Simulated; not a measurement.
# InH₂Cl: a short trajectory

What does InH₂Cl do in its first 25 fs at constant energy, with the temperature set to 700 K?

Program: an electronic-structure code, Gaussian basis. Level of theory: BLYP/def2-SVP. These are calculated values, not measurements.

## 1. The relaxed structure

The geometry comes from an earlier relaxation with PBE0-D4 in a triple-zeta def2 set; it is a stationary point. In takes the def2 core potential; no spin-orbit term is included.

SMILES `[Cl][InH2]`, 4 atoms, charge 0, spin multiplicity 1.

Atoms are counted from 1 here; the program's logs count them from 0.

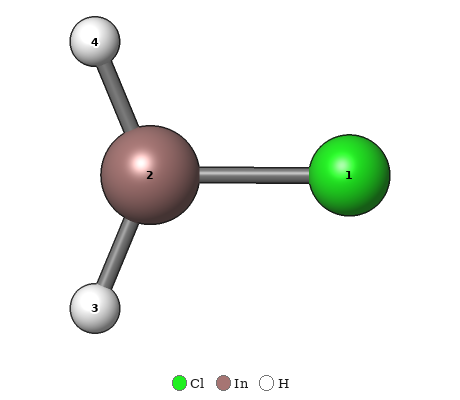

The geometry (chlorine green, indium brown, hydrogen white); atoms are numbered from 1 in the order of the file.

## 2. Dynamics

in.yaml reads:

```yaml
crystal:
  periodic: [false, false, false]
  atoms:
    - {symbol: Cl, position_ang: [-1.722671, 0.647644, -0.945697]}
    - {symbol: In, position_ang: [0.230848, -0.097867, 0.112436]}
    - {symbol: H, position_ang: [0.456784, -1.780125, -0.047692]}
    - {symbol: H, position_ang: [1.090638, 1.170048, 0.860654]}
basis:
  gaussian: {orbitals: def2-SVP}
hamiltonian: {xc: {name: BLYP}}
md: {timestep: 0.5 fs, n_steps: 50, ensemble: nve, temperature: 700, initial_velocities: maxwell_boltzmann, seed: 495}
```

The run is started by

```sh
$ dft run in.yaml --threads 4 --pin off --events-out ev --progress --plain --max-ram 10444MiB
```

Output:

```text
Functional definition: BLYP
  name "BLYP"
  cite "Becke, Phys. Rev. A 38, 3098 (1988) doi:10.1103/PhysRevA.38.3098"
  cite "Lee, Yang & Parr, Phys. Rev. B 37, 785 (1988) doi:10.1103/PhysRevB.37.785"
  parameter beta = 0.0042
  parameter a = 0.04918
  parameter b = 0.132
  parameter c = 0.2533
  parameter d = 0.349
  exchange = b88_x(beta = beta)
  correlation = lyp_c(a = a, b = b, c = c, d = d)
627 factors; their error is unknown
mean field evaluation 1: about -17722.6674 eV, gradient 2.2e1 eV
mean field evaluation 2: about -17720.0986 eV, gradient 3.7e1 eV
mean field evaluation 4: about -17724.1491 eV, gradient 1.3e0 eV
mean field evaluation 8: about -17724.1341 eV, gradient 2.1e-2 eV
mean field -17724.13407101 eV, -651.3499132601 hartree, gradient 6.4e-5 eV, S^2 0.000000; 0 other end points of the search recorded, 0 dependent functions left out
the calculation of the forces begins
reference -17724.13437801 eV, -651.3499245422 hartree; 20, 20 occupied and 34, 34 virtual orbitals, 627 factors
md step     0: t =     0.00 fs  T =   700.0 K  F+E_penalty+E_count = -17724.13407101 eV  E_kin = 0.180964 eV  conserved = -17723.95310701 eV  (24 SCF iters)
these checks for a lower state are left out or cut short: starts, cluster_reference, orbital_swaps, neighbouring_geometries, increment
627 factors; their error is unknown
mean field evaluation 16: about -17724.1470 eV, gradient 5.5e-4 eV
mean field -17724.12707377 eV, -651.3496561163 hartree, gradient 1.2e-5 eV, S^2 0.000000; 0 other end points of the search recorded, 0 dependent functions left out
the calculation of the forces begins
reference -17724.12738076 eV, -651.3496673980 hartree; 20, 20 occupied and 34, 34 virtual orbitals, 627 factors
md step     1: t =     0.50 fs  T =   673.0 K  F+E_penalty+E_count = -17724.12707377 eV  E_kin = 0.173986 eV  conserved = -17723.95308754 eV  (26 SCF iters)
these checks for a lower state are left out or cut short: starts, cluster_reference, orbital_swaps, neighbouring_geometries, increment
627 factors; their error is unknown
mean field -17724.11962299 eV, -651.3493823052 hartree, gradient 1.2e-5 eV, S^2 0.000000; 0 other end points of the search recorded, 0 dependent functions left out
the calculation of the forces begins
reference -17724.11992997 eV, -651.3493935864 hartree; 20, 20 occupied and 34, 34 virtual orbitals, 627 factors
md step     2: t =     1.00 fs  T =   644.3 K  F+E_penalty+E_count = -17724.11962299 eV  E_kin = 0.166557 eV  conserved = -17723.95306558 eV  (26 SCF iters)
[... from here on, the SCF cycles and remarks between the steps are left out ...]
md step     3: t =     1.50 fs  T =   615.2 K  F+E_penalty+E_count = -17724.11207597 eV  E_kin = 0.159032 eV  conserved = -17723.95304400 eV  (26 SCF iters)
md step     4: t =     2.00 fs  T =   587.0 K  F+E_penalty+E_count = -17724.10478058 eV  E_kin = 0.151755 eV  conserved = -17723.95302600 eV  (26 SCF iters)
md step     5: t =     2.50 fs  T =   560.9 K  F+E_penalty+E_count = -17724.09802503 eV  E_kin = 0.145011 eV  conserved = -17723.95301419 eV  (26 SCF iters)
md step     6: t =     3.00 fs  T =   537.6 K  F+E_penalty+E_count = -17724.09199358 eV  E_kin = 0.138983 eV  conserved = -17723.95301104 eV  (25 SCF iters)
md step     7: t =     3.50 fs  T =   517.2 K  F+E_penalty+E_count = -17724.08673469 eV  E_kin = 0.133718 eV  conserved = -17723.95301714 eV  (28 SCF iters)
md step     8: t =     4.00 fs  T =   499.5 K  F+E_penalty+E_count = -17724.08215313 eV  E_kin = 0.129122 eV  conserved = -17723.95303113 eV  (28 SCF iters)
md step     9: t =     4.50 fs  T =   483.4 K  F+E_penalty+E_count = -17724.07802809 eV  E_kin = 0.124977 eV  conserved = -17723.95305067 eV  (26 SCF iters)
md step    10: t =     5.00 fs  T =   468.0 K  F+E_penalty+E_count = -17724.07405182 eV  E_kin = 0.120980 eV  conserved = -17723.95307205 eV  (26 SCF iters)
md step    11: t =     5.50 fs  T =   451.8 K  F+E_penalty+E_count = -17724.06988392 eV  E_kin = 0.116792 eV  conserved = -17723.95309178 eV  (26 SCF iters)
md step    12: t =     6.00 fs  T =   433.6 K  F+E_penalty+E_count = -17724.06520716 eV  E_kin = 0.112100 eV  conserved = -17723.95310674 eV  (25 SCF iters)
md step    13: t =     6.50 fs  T =   412.6 K  F+E_penalty+E_count = -17724.05977645 eV  E_kin = 0.106662 eV  conserved = -17723.95311483 eV  (26 SCF iters)
md step    14: t =     7.00 fs  T =   388.1 K  F+E_penalty+E_count = -17724.05345230 eV  E_kin = 0.100337 eV  conserved = -17723.95311495 eV  (26 SCF iters)
md step    15: t =     7.50 fs  T =   360.2 K  F+E_penalty+E_count = -17724.04621674 eV  E_kin = 0.093109 eV  conserved = -17723.95310780 eV  (28 SCF iters)
md step    16: t =     8.00 fs  T =   329.1 K  F+E_penalty+E_count = -17724.03816925 eV  E_kin = 0.085075 eV  conserved = -17723.95309433 eV  (27 SCF iters)
md step    17: t =     8.50 fs  T =   295.7 K  F+E_penalty+E_count = -17724.02951016 eV  E_kin = 0.076434 eV  conserved = -17723.95307633 eV  (27 SCF iters)
md step    18: t =     9.00 fs  T =   260.9 K  F+E_penalty+E_count = -17724.02051356 eV  E_kin = 0.067458 eV  conserved = -17723.95305583 eV  (24 SCF iters)
md step    19: t =     9.50 fs  T =   226.1 K  F+E_penalty+E_count = -17724.01149585 eV  E_kin = 0.058461 eV  conserved = -17723.95303482 eV  (27 SCF iters)
md step    20: t =    10.00 fs  T =   192.5 K  F+E_penalty+E_count = -17724.00278434 eV  E_kin = 0.049769 eV  conserved = -17723.95301504 eV  (27 SCF iters)
md step    21: t =    10.50 fs  T =   161.3 K  F+E_penalty+E_count = -17723.99468924 eV  E_kin = 0.041691 eV  conserved = -17723.95299794 eV  (27 SCF iters)
md step    22: t =    11.00 fs  T =   133.4 K  F+E_penalty+E_count = -17723.98748068 eV  E_kin = 0.034496 eV  conserved = -17723.95298451 eV  (27 SCF iters)
md step    23: t =    11.50 fs  T =   109.8 K  F+E_penalty+E_count = -17723.98137202 eV  E_kin = 0.028397 eV  conserved = -17723.95297539 eV  (27 SCF iters)
md step    24: t =    12.00 fs  T =    91.1 K  F+E_penalty+E_count = -17723.97650933 eV  E_kin = 0.023538 eV  conserved = -17723.95297083 eV  (26 SCF iters)
md step    25: t =    12.50 fs  T =    77.3 K  F+E_penalty+E_count = -17723.97296661 eV  E_kin = 0.019996 eV  conserved = -17723.95297081 eV  (26 SCF iters)
md step    26: t =    13.00 fs  T =    68.7 K  F+E_penalty+E_count = -17723.97074599 eV  E_kin = 0.017771 eV  conserved = -17723.95297505 eV  (27 SCF iters)
md step    27: t =    13.50 fs  T =    65.0 K  F+E_penalty+E_count = -17723.96978201 eV  E_kin = 0.016799 eV  conserved = -17723.95298305 eV  (29 SCF iters)
md step    28: t =    14.00 fs  T =    65.6 K  F+E_penalty+E_count = -17723.96994923 eV  E_kin = 0.016955 eV  conserved = -17723.95299421 eV  (27 SCF iters)
md step    29: t =    14.50 fs  T =    69.9 K  F+E_penalty+E_count = -17723.97107232 eV  E_kin = 0.018065 eV  conserved = -17723.95300778 eV  (27 SCF iters)
md step    30: t =    15.00 fs  T =    77.0 K  F+E_penalty+E_count = -17723.97293835 eV  E_kin = 0.019915 eV  conserved = -17723.95302292 eV  (27 SCF iters)
md step    31: t =    15.50 fs  T =    86.2 K  F+E_penalty+E_count = -17723.97531096 eV  E_kin = 0.022272 eV  conserved = -17723.95303864 eV  (27 SCF iters)
md step    32: t =    16.00 fs  T =    96.3 K  F+E_penalty+E_count = -17723.97794659 eV  E_kin = 0.024893 eV  conserved = -17723.95305406 eV  (27 SCF iters)
md step    33: t =    16.50 fs  T =   106.5 K  F+E_penalty+E_count = -17723.98061170 eV  E_kin = 0.027544 eV  conserved = -17723.95306753 eV  (27 SCF iters)
md step    34: t =    17.00 fs  T =   116.1 K  F+E_penalty+E_count = -17723.98310390 eV  E_kin = 0.030026 eV  conserved = -17723.95307790 eV  (26 SCF iters)
md step    35: t =    17.50 fs  T =   124.5 K  F+E_penalty+E_count = -17723.98527231 eV  E_kin = 0.032188 eV  conserved = -17723.95308385 eV  (26 SCF iters)
md step    36: t =    18.00 fs  T =   131.3 K  F+E_penalty+E_count = -17723.98703847 eV  E_kin = 0.033954 eV  conserved = -17723.95308418 eV  (23 SCF iters)
md step    37: t =    18.50 fs  T =   136.7 K  F+E_penalty+E_count = -17723.98841422 eV  E_kin = 0.035336 eV  conserved = -17723.95307842 eV  (27 SCF iters)
md step    38: t =    19.00 fs  T =   141.0 K  F+E_penalty+E_count = -17723.98951106 eV  E_kin = 0.036445 eV  conserved = -17723.95306599 eV  (28 SCF iters)
md step    39: t =    19.50 fs  T =   145.0 K  F+E_penalty+E_count = -17723.99054063 eV  E_kin = 0.037493 eV  conserved = -17723.95304812 eV  (28 SCF iters)
md step    40: t =    20.00 fs  T =   150.0 K  F+E_penalty+E_count = -17723.99179730 eV  E_kin = 0.038770 eV  conserved = -17723.95302686 eV  (27 SCF iters)
md step    41: t =    20.50 fs  T =   157.1 K  F+E_penalty+E_count = -17723.99362498 eV  E_kin = 0.040620 eV  conserved = -17723.95300526 eV  (27 SCF iters)
md step    42: t =    21.00 fs  T =   167.8 K  F+E_penalty+E_count = -17723.99636881 eV  E_kin = 0.043382 eV  conserved = -17723.95298670 eV  (26 SCF iters)
md step    43: t =    21.50 fs  T =   183.1 K  F+E_penalty+E_count = -17724.00031958 eV  E_kin = 0.047344 eV  conserved = -17723.95297515 eV  (27 SCF iters)
md step    44: t =    22.00 fs  T =   203.8 K  F+E_penalty+E_count = -17724.00565806 eV  E_kin = 0.052685 eV  conserved = -17723.95297304 eV  (28 SCF iters)
md step    45: t =    22.50 fs  T =   229.9 K  F+E_penalty+E_count = -17724.01241531 eV  E_kin = 0.059434 eV  conserved = -17723.95298146 eV  (27 SCF iters)
md step    46: t =    23.00 fs  T =   260.9 K  F+E_penalty+E_count = -17724.02045548 eV  E_kin = 0.067456 eV  conserved = -17723.95299970 eV  (27 SCF iters)
md step    47: t =    23.50 fs  T =   295.8 K  F+E_penalty+E_count = -17724.02948737 eV  E_kin = 0.076462 eV  conserved = -17723.95302527 eV  (26 SCF iters)
md step    48: t =    24.00 fs  T =   332.8 K  F+E_penalty+E_count = -17724.03910279 eV  E_kin = 0.086048 eV  conserved = -17723.95305448 eV  (26 SCF iters)
md step    49: t =    24.50 fs  T =   370.4 K  F+E_penalty+E_count = -17724.04883375 eV  E_kin = 0.095751 eV  conserved = -17723.95308321 eV  (27 SCF iters)
these checks for a lower state are left out or cut short: starts, cluster_reference, orbital_swaps, neighbouring_geometries, increment
627 factors; their error is unknown
mean field -17724.05821659 eV, -651.3471256617 hartree, gradient 1.2e-5 eV, S^2 0.000000; 0 other end points of the search recorded, 0 dependent functions left out
the calculation of the forces begins
reference -17724.05852281 eV, -651.3471369148 hartree; 20, 20 occupied and 34, 34 virtual orbitals, 627 factors
627 factors; their error is unknown
mean field -17724.05821659 eV, -651.3471256617 hartree, gradient 1.2e-5 eV, S^2 0.000000; 1 other end points of the search recorded, 0 dependent functions left out
the calculation of the forces begins
reference -17724.05852281 eV, -651.3471369148 hartree; 20, 20 occupied and 34, 34 virtual orbitals, 627 factors
md step    50: t =    25.00 fs  T =   406.6 K  F+E_penalty+E_count = -17724.05821659 eV  E_kin = 0.105109 eV  conserved = -17723.95310770 eV  (24 SCF iters)
Total energy: -17724.05852281 eV, -651.3471369148 hartree
Atom 0 at    -1.688356     0.640139    -0.925185 Å, force    -1.358450     0.418818    -0.796104 eV/Å
Atom 1 at     0.219928    -0.096446     0.104452 Å, force     1.326260     0.165441     1.015815 eV/Å
Atom 2 at     0.569086    -1.763086     0.094675 Å, force     0.041798    -0.404919    -0.103466 eV/Å
Atom 3 at     1.015395     1.255128     0.906283 Å, force    -0.009609    -0.179340    -0.116245 eV/Å
Dipole moment:     0.337722    -0.178242     0.144791 e Å
```

Wall time 18 s (4 threads of Arm Neoverse V1, shared host).

## 3. The trajectory

One row in 4; energies are counted from the first frame:

```csv
time (fs),T (K),potential (meV),conserved (meV),In2–H3 (Å)
0.0,700,0.0,0.00,1.705
2.0,587,29.3,0.08,1.679
4.0,499,51.9,0.08,1.679
6.0,434,68.9,0.00,1.705
8.0,329,95.9,0.01,1.745
10.0,193,131.3,0.09,1.781
12.0,91,157.6,0.14,1.799
14.0,66,164.1,0.11,1.794
16.0,96,156.1,0.05,1.766
18.0,131,147.0,0.02,1.726
20.0,150,142.3,0.08,1.690
22.0,204,128.4,0.13,1.674
24.0,333,95.0,0.05,1.687
```

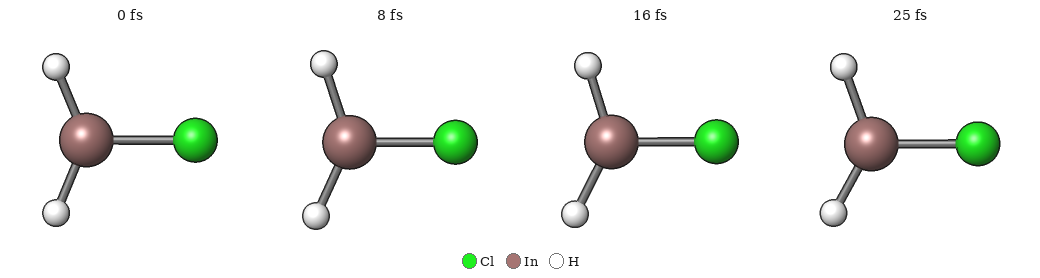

Four frames; sticks are those of the first frame.

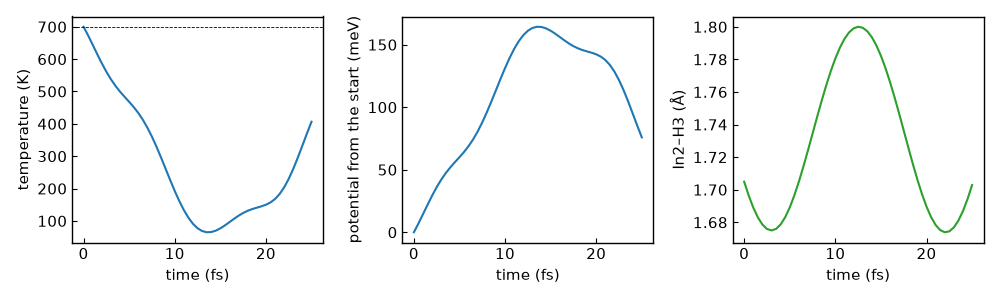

Temperature (the set value dashed), potential energy and the bond that swings most.

Positions (Å) and forces (eV/Å) at 25.0 fs:

```xyz
4

Cl   -1.688    0.640   -0.925   -1.358    0.419   -0.796
In    0.220   -0.096    0.104    1.326    0.165    1.016
H     0.569   -1.763    0.095    0.042   -0.405   -0.103
H     1.015    1.255    0.906   -0.010   -0.179   -0.116
```

## 4. Summary of results

```
                              quantity                         value
                                length            50 steps of 0.5 fs
     temperature, first and last frame                    700, 407 K
              temperature, second half  mean 164 K, from 65 to 407 K
                swing of the potential                       164 meV
largest change of the conserved energy                      0.14 meV
                       range of In2–H3              1.674 to 1.800 Å
```

What this shows: The temperature starts at 700 K and ranges from 65 to 700 K; in so small a system it swings widely. The conserved energy moves by 0.14 meV, 0.1 % of the potential's swing, so the step is short enough for this stretch. In2–H3 swings most, by 0.13 Å; no bond breaks. A run of 25 fs gives no averages.
